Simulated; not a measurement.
## Field-gradient calculation, with input and output: MnB26N27 (charge −1) (part 1 of 3)

- system: MnB26N27 (defect cell, 54 atoms in the cell, total charge −1)
- method: DFT, PBE, plane waves, PAW, spin-polarised

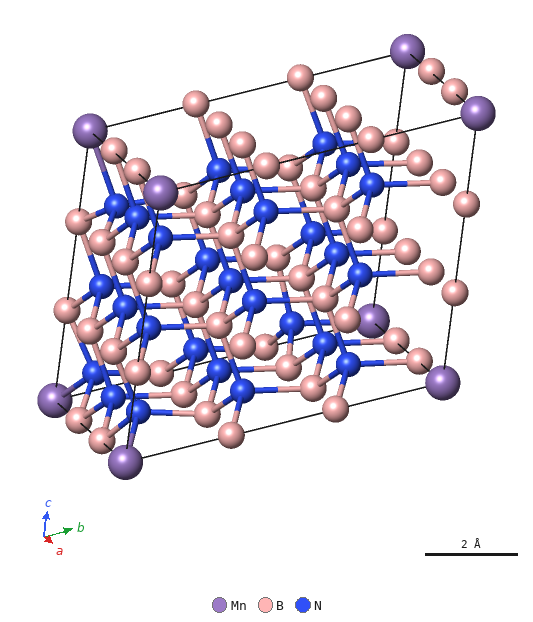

**Figure 1.** The structure as given in the input (ball-and-stick view of the cell of the calculation, seen slightly off an axis). An atom can appear more than once, as a periodic image.

### The input
```yaml
crystal:
  lattice:
    - [0.0, 5.4225, 5.4225]
    - [5.4225, 0.0, 5.4225]
    - [5.4225, 5.4225, 0.0]
  atoms:
    - { symbol: Mn, position: [0.0009041475, 0.0009041475, -0.0003533992], spin: 5.0 }
    - { symbol: B, position: [0.0018243284, 0.0018243284, 0.3341011886] }
    - { symbol: B, position: [0.0017750299, 0.0017750299, 0.6630200813] }
    - { symbol: B, position: [0.0019204505, 0.3338146003, 0.0023574168] }
    - { symbol: B, position: [0.000369868, 0.3331482204, 0.3335207818] }
    - { symbol: B, position: [0.0019119516, 0.3337323308, 0.6625423184] }
    - { symbol: B, position: [0.0017820942, 0.6628694117, 0.0021499788] }
    - { symbol: B, position: [0.0018082546, 0.6627811727, 0.3337789842] }
    - { symbol: B, position: [0.0009092192, 0.6662847738, 0.6666799101] }
    - { symbol: B, position: [0.3338146003, 0.0019204505, 0.0023574168] }
    - { symbol: B, position: [0.3331482204, 0.000369868, 0.3335207818] }
    - { symbol: B, position: [0.3337323308, 0.0019119516, 0.6625423184] }
    - { symbol: B, position: [0.3331758614, 0.3331758614, 0.0006755204] }
    - { symbol: B, position: [0.333175126, 0.333175126, 0.3335522618] }
    - { symbol: B, position: [0.3329914162, 0.3329914162, 0.6672913044] }
    - { symbol: B, position: [0.3335678345, 0.6624139736, 0.0022795954] }
    - { symbol: B, position: [0.3329797308, 0.6668979018, 0.3334461496] }
    - { symbol: B, position: [0.332972464, 0.6668885658, 0.6672216656] }
    - { symbol: B, position: [0.6628694117, 0.0017820942, 0.0021499788] }
    - { symbol: B, position: [0.6627811727, 0.0018082546, 0.3337789842] }
    - { symbol: B, position: [0.6662847738, 0.0009092192, 0.6666799101] }
    - { symbol: B, position: [0.6624139736, 0.3335678345, 0.0022795954] }
    - { symbol: B, position: [0.6668979018, 0.3329797308, 0.3334461496] }
    - { symbol: B, position: [0.6668885658, 0.332972464, 0.6672216656] }
    - { symbol: B, position: [0.6663181059, 0.6663181059, 0.0012520713] }
    - { symbol: B, position: [0.6668660171, 0.6668660171, 0.3333971327] }
    - { symbol: B, position: [0.6663206432, 0.6663206432, 0.6666642327] }
    - { symbol: "N", position: [0.0948624972, 0.0948624972, 0.0955538261] }
    - { symbol: "N", position: [0.0830035075, 0.0830035075, 0.4173185556] }
    - { symbol: "N", position: [0.0946993847, 0.0946993847, 0.715683083] }
    - { symbol: "N", position: [0.0830315549, 0.4171473906, 0.0833534177] }
    - { symbol: "N", position: [0.0830425448, 0.4170695573, 0.4171061769] }
    - { symbol: "N", position: [0.083867363, 0.4161854364, 0.7502602101] }
    - { symbol: "N", position: [0.0942883196, 0.7165681051, 0.094805054] }
    - { symbol: "N", position: [0.0839171123, 0.7498105214, 0.4166716385] }
    - { symbol: "N", position: [0.0839277657, 0.7497854499, 0.7501300887] }
    - { symbol: "N", position: [0.4171473906, 0.0830315549, 0.0833534177] }
    - { symbol: "N", position: [0.4170695573, 0.0830425448, 0.4171061769] }
    - { symbol: "N", position: [0.4161854364, 0.083867363, 0.7502602101] }
    - { symbol: "N", position: [0.416914036, 0.416914036, 0.083365838] }
    - { symbol: "N", position: [0.4165743112, 0.4165743112, 0.4169739891] }
    - { symbol: "N", position: [0.4165759907, 0.4165759907, 0.7504323243] }
    - { symbol: "N", position: [0.4162247665, 0.7498614332, 0.0842792691] }
    - { symbol: "N", position: [0.4165737912, 0.7500781765, 0.41694574] }
    - { symbol: "N", position: [0.4162173027, 0.7498617268, 0.7501800418] }
    - { symbol: "N", position: [0.7165681051, 0.0942883196, 0.094805054] }
    - { symbol: "N", position: [0.7498105214, 0.0839171123, 0.4166716385] }
    - { symbol: "N", position: [0.7497854499, 0.0839277657, 0.7501300887] }
    - { symbol: "N", position: [0.7498614332, 0.4162247665, 0.0842792691] }
    - { symbol: "N", position: [0.7500781765, 0.4165737912, 0.41694574] }
    - { symbol: "N", position: [0.7498617268, 0.4162173027, 0.7501800418] }
    - { symbol: "N", position: [0.7497846309, 0.7497846309, 0.0843158196] }
    - { symbol: "N", position: [0.7497909105, 0.7497909105, 0.4166532996] }
    - { symbol: "N", position: [0.7499329199, 0.7499329199, 0.7503342786] }
magnetization:
  spin_polarized: true
total_charge: -1
kpoints:
  mp_grid: { grid: [4, 4, 4] }
scf:
  occupations: { method: fermi_dirac, width: 0.01 }
hamiltonian:
  xc: pbe
  pseudopotentials: { kind: paw }
output:
  forces: true
  stress: true
  populations: true
  efg:
    quadrupole_moments_barn: { Mn: 0.33, B: 0.04059, "N": 0.02044 }
    contact_densities: true
```

Run as:
```bash
dft run input.yaml --threads 4 --pin off --max-ram 8192MiB --backend cpu --events-out ev --progress --plain --runs-dir out
```

### The program's output
```
Engine: dft, aarch64-unknown-linux-gnu
Pseudopotentials: kind: paw
Pseudopotential: Mn, paw, valence charge 15, recommended cutoff 420 eV (normal), Mn.paw
Pseudopotential: B, paw, valence charge 3, recommended cutoff 420 eV (normal), B.paw
Pseudopotential: N, paw, valence charge 5, recommended cutoff 420 eV (normal), N.paw
Functional definition: PBE
  parameter kappa = 0.804
  parameter beta = 0.06672455060314922
  exchange = pbe_x(kappa = kappa, mu = beta*pi^2/3)
  correlation = pbe_c(beta = beta)
Crystal: 54 atoms, lattice volume = 318.881 Å³
Basis set: ecut = 420 eV, 6231 PW (Γ), exchange–correlation on 108×108×108 points (8 copies of the dense FFT grid, shifted against one another)
Bands: 171, of which v1, the nominal top of the filled ones, is band 115 counted from 1 (114 counted from 0)
Symmetry: 2 space group operations
Space group: Cm (ITA 8), of the structure as read, at distance tolerance 6.8e-5 Å
Magnetic group: BNS 8.32 (UNI 39), of the structure as read, at distance tolerance 6.8e-5 Å
k-points: 24 of 64 (time reversal used)
Non-local potential: Mn, projectors of the file, l = 0: 3, l = 1: 2, l = 2: 3, l = 3: 1
Non-local potential: B, projectors of the file, l = 0: 2, l = 1: 2, l = 2: 1
Non-local potential: N, projectors of the file, l = 0: 2, l = 1: 2, l = 2: 1
PAW form: soft (Blöchl's): semilocal exchange-correlation on the pseudo side does not see the compensation charge
PAW one-centre angular grid: Mn, 590 points (default); XC on 64 Gauss nodes
PAW one-centre angular grid: B, 110 points (default); XC on 64 Gauss nodes
PAW one-centre angular grid: N, 110 points (default); XC on 64 Gauss nodes
Initial density: superposition of atomic densities (chi_scale 0.1, normalization cell, long waves kept (reshape's long-wave potential 0.30 eV rms))
Starting moments: Σ|m| = 5 μB on 1 of 54 sites
Initial wavefunctions: pseudopotential atomic-orbital guess
Functional: x = pbe(κ = 0.804, μ = 0.2195149727645171), c = pbe(β = 0.06672455060314922)
SCF iter   1: F=—  HF=-18380.630635 eV  |F-HF|=—  |Δ(HF+E_count)|=         —  Δρ=7.74e-2 (↑7.72e-2 ↓7.74e-2)  dr2=7.19e1  dr2_m=1.60e-1  M=5.000 μB ∫|m|=5.001 μB  β_m=0.30  ethr=3.10e-3  ⟨swp⟩=6.0  Hψ=35013  notcnv=0  defer=1126
Mixer restart at iter 1: flushing history
preconditioner: auto → Resta (q_TF=auto, 2.582 Å⁻¹)  ε∞=4.0  [insulator: Δε(μ)=0.955 eV  Ē_g=17.823 eV  σ=0.010 eV  W_gap=1.00  n_scr=88 (ndim 8)  ℏωp=30.9 eV  f_vac=0.000  D(μ)=0.00/eV (n_scr^D=0)  ε∞_Penn≈4.0]
spin=Collinear: Resta preconditioning applied to the charge; magnetization (m = ρ↑ − ρ↓) channel mixes plain (no charge-response kernel on spin).
SCF iter   2: F=—  HF=-18368.498668 eV  |F-HF|=—  |Δ(HF+E_count)|=    1.21e1  Δρ=4.95e-2 (↑4.61e-2 ↓4.95e-2)  dr2=2.67e1  dr2_m=2.76e-1  M=5.000 μB ∫|m|=5.002 μB  β_m=0.51  ethr=3.10e-3  ⟨swp⟩=3.0  Hψ=15498  notcnv=0  defer=2418
SCF iter   3: F=—  HF=-18362.483701 eV  |F-HF|=—  |Δ(HF+E_count)|=    6.01e0  Δρ=1.77e-2 (↑1.54e-2 ↓1.77e-2)  dr2=2.24e0  dr2_m=1.54e-1  M=5.000 μB ∫|m|=5.006 μB  β_m=0.65  ethr=3.10e-3  ⟨swp⟩=3.0  Hψ=15051  notcnv=0  defer=2434
SCF iter   4: F=—  HF=-18362.264494 eV  |F-HF|=—  |Δ(HF+E_count)|=   2.19e-1  Δρ=1.06e-2 (↑1.06e-2 ↓4.14e-3)  dr2=4.37e-1  dr2_m=4.17e-2  M=5.000 μB ∫|m|=5.010 μB  β_m=0.57  ethr=9.79e-4  ⟨swp⟩=2.5  Hψ=14980  notcnv=0  defer=2425
SCF iter   5: F=—  HF=-18362.216115 eV  |F-HF|=—  |Δ(HF+E_count)|=   4.84e-2  Δρ=1.46e-3 (↑1.34e-3 ↓1.46e-3)  dr2=1.21e-2  dr2_m=3.94e-4  M=5.000 μB ∫|m|=5.012 μB  β_m=0.66  ethr=1.91e-4  ⟨swp⟩=2.8  Hψ=15169  notcnv=0  defer=2415
SCF iter   6: F=—  HF=-18362.230233 eV  |F-HF|=—  |Δ(HF+E_count)|=   1.41e-2  Δρ=7.97e-4 (↑7.97e-4 ↓7.10e-4)  dr2=4.85e-3  dr2_m=4.01e-5  M=5.000 μB ∫|m|=5.013 μB  β_m=0.76  ethr=5.27e-6  ⟨swp⟩=2.3  Hψ=12562  notcnv=0  defer=2415
SCF iter   7: F=—  HF=-18362.233717 eV  |F-HF|=—  |Δ(HF+E_count)|=   3.48e-3  Δρ=2.25e-4 (↑2.25e-4 ↓1.81e-4)  dr2=1.74e-4  dr2_m=5.56e-5  M=5.000 μB ∫|m|=5.013 μB  β_m=0.80  ethr=2.12e-6  ⟨swp⟩=2.5  Hψ=14058  notcnv=0  defer=2415
SCF iter   8: F=—  HF=-18362.233765 eV  |F-HF|=—  |Δ(HF+E_count)|=   4.74e-5  Δρ=1.09e-4 (↑1.09e-4 ↓3.17e-5)  dr2=4.12e-5  dr2_m=6.39e-6  M=5.000 μB ∫|m|=5.013 μB  β_m=0.82  ethr=7.61e-8  ⟨swp⟩=2.0  Hψ=13502  notcnv=0  defer=2415
SCF iter   9: F=—  HF=-18362.233717 eV  |F-HF|=—  |Δ(HF+E_count)|=   4.74e-5  Δρ=4.61e-5 (↑4.61e-5 ↓1.63e-5)  dr2=1.09e-5  dr2_m=7.78e-7  M=5.000 μB ∫|m|=5.013 μB  β_m=0.91  ethr=1.80e-8  ⟨swp⟩=2.0  Hψ=13688  notcnv=0  defer=2415
SCF iter  10: F=—  HF=-18362.233717 eV  |F-HF|=—  |Δ(HF+E_count)|=   8.84e-8  Δρ=5.43e-6 (↑5.25e-6 ↓5.43e-6)  dr2=3.08e-7  dr2_m=1.18e-9  M=5.000 μB ∫|m|=5.013 μB  β_m=0.79  ethr=4.74e-9  ⟨swp⟩=2.0  Hψ=13701  notcnv=0  defer=2415
SCF iter  11: F=—  HF=-18362.233717 eV  |F-HF|=—  |Δ(HF+E_count)|=   8.68e-9  Δρ=1.77e-6 (↑1.60e-6 ↓1.77e-6)  dr2=2.84e-8  dr2_m=2.17e-10  M=5.000 μB ∫|m|=5.013 μB  β_m=0.75  ethr=1.34e-10  ⟨swp⟩=2.0  Hψ=12523  notcnv=0  defer=2415
SCF iter  12: F=-18362.233717 eV  HF=-18362.233717 eV  |F-HF|=3.30e-9  |Δ(HF+E_count)|=   8.31e-9  Δρ=7.47e-7 (↑7.47e-7 ↓6.87e-7)  dr2=6.21e-9  dr2_m=8.16e-11  M=5.000 μB ∫|m|=5.013 μB  ethr=1.24e-11  ⟨swp⟩=15.4  Hψ=54003  notcnv=0
SCF 1 converged in 12 iterations: F = -18362.233717 eV  dr2 = 6.21e-9
  greatest PAW one-centre occupation: 1.004 electrons in one spin orbital (limit 2), on the Mn atom at site 0 (counted from 0), in its partial waves of l = 1
```

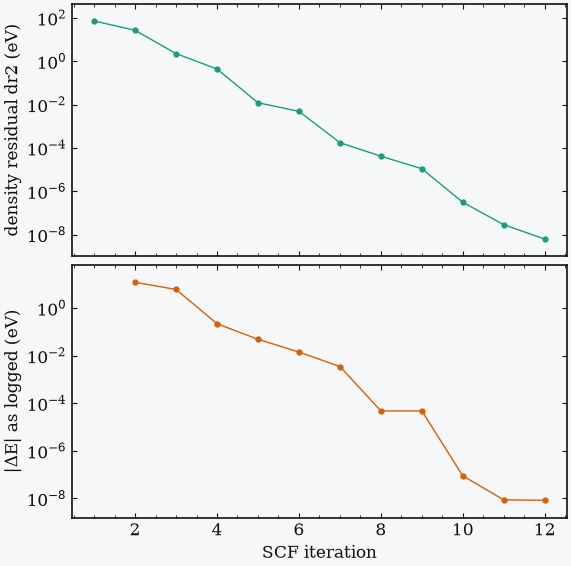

**Figure 2.** Convergence of the self-consistent field: density residual dr2 and size of the energy change against the SCF iteration. The residual falls at every step.

```
SCF converged after 12 iterations
Magnetization: 5.0000 μB (117.0000 up, 112.0000 down)
Absolute magnetization: 5.0146 μB (∫|ρ↑−ρ↓|, with the PAW one-centre terms)
Spin contamination: 0.0132 ħ² per cell (⟨S²⟩ above its minimum at these occupations)
Per-site moments (μB) at R_I (Å): [(2.9626255262055112, 0.7330726250902434), (0.007353858419547514, 0.6205617088034114), (0.0073529851111745256, 0.6204038490825874), (0.007361186628435614, 0.6215321791625735), (-0.00012410031817072236, 0.6460801574835536), (0.007356931037225511, 0.6216428876437361), (0.00736150692865522, 0.6210040004174116), (0.007362131194232362, 0.6212806839976482), (0.0007604935982674865, 0.6456246415819283), (0.0073611866284354665, 0.6215321791625735), (-0.0001241003181706757, 0.6460801574835536), (0.007356931037225574, 0.6216428876437361), (-0.00011581916024287685, 0.6460791596254909), (-0.00011324084027490474, 0.6460485770281119), (0.0003610349591417826, 0.6434408580901086), (0.007359997765114821, 0.6219823167026135), (0.0003680580465823725, 0.6432822922323974), (0.00037023835285275304, 0.6432360574707752), (0.007361506928655149, 0.6210040004174116), (0.007362131194232345, 0.6212806839976482), (0.0007604935982674464, 0.6456246415819283), (0.0073599977651148465, 0.6219823167026135), (0.00036805804658237895, 0.6432822922323974), (0.0003702383528527904, 0.6432360574707752), (0.0007449845021140998, 0.6456952780245822), (0.00037732233499054163, 0.6433306069926106), (0.0007392660474567574, 0.6457317795111593), (0.05673651482804223, 0.6205617088034114), (0.017435292659968297, 0.6342869788398383), (0.056719671415348547, 0.6204038490825874), (0.01731081516571234, 0.6339389264921628), (0.017278549481436634, 0.6339293588818902), (0.005693984091941623, 0.6434408580901086), (0.05683256008925865, 0.6210040004174116), (0.005446829800511444, 0.6432822922323974), (0.0053688670963681255, 0.6432360574707752), (0.017310815165712454, 0.6339389264921628), (0.017278549481436607, 0.6339293588818902), (0.005693984091941625, 0.6434408580901086), (0.017169119314941125, 0.634093856445593), (0.00039136090467542186, 0.6462716008079727), (0.00038991238385109383, 0.6463312630617584), (0.005499338633013792, 0.6435515461685261), (0.0003856074868859241, 0.6464109905263264), (0.0054395435127384964, 0.643576064010341), (0.05683256008925884, 0.6210040004174116), (0.005446829800511424, 0.6432822922323974), (0.005368867096368153, 0.6432360574707752), (0.005499338633013635, 0.6435515461685261), (0.00038560748688590117, 0.6464109905263264), (0.005439543512738471, 0.643576064010341), (0.005202612439780547, 0.6433306069926106), (0.0052213437853421965, 0.6433942588920877), (0.001675607309258099, 0.6480137192584483)]
Free energy (F): -18362.233717 eV
Harris-Foulkes:  -18362.233717 eV  (|F-HF|=3.30e-9)
Internal energy: -18362.233717 eV  (E = F + TS)
E sigma→0 (E₀):  -18362.233717 eV
Fermi energy:    15.242289 eV
--- Per-component energies (eV) ---
  E_band       = 558.370998
  E_kinetic    = 5325.695725
  E_local      = -7323.101914  (includes V_loc(G=0)·N_el)
  E_nonlocal   = 1775.051603
  E_hartree    = 2480.641588
  E_xc         = -2625.109750
  E_vxc        = -3272.609149  (∫ρ·V_xc dr)
  E_paw        = -6802.079410  (= ΣΔE_a)
  E_vpaw       = -907.957187  (= ΣTr[D̂ρ^β])
  E_aug_tail   = 0.002814  (compensation charges beyond the density's cutoff)
  E_ewald      = -11193.334372
  E_smearing   = -0.000000  (= −TS)
  E_closure    = -0.000000  (closes the sum)
  E_deformation_potential = -21.417882  (in the stress; not in F)
  Σ components = -18362.233717   (vs F -18362.233717, Δ=0.00e0)
```

The run behind this (54 atoms in its input) took 3.1 min of wall time on 4 threads of Arm Neoverse V2, with a peak memory of 2.7 GiB. The host was shared, and the program was a development build.
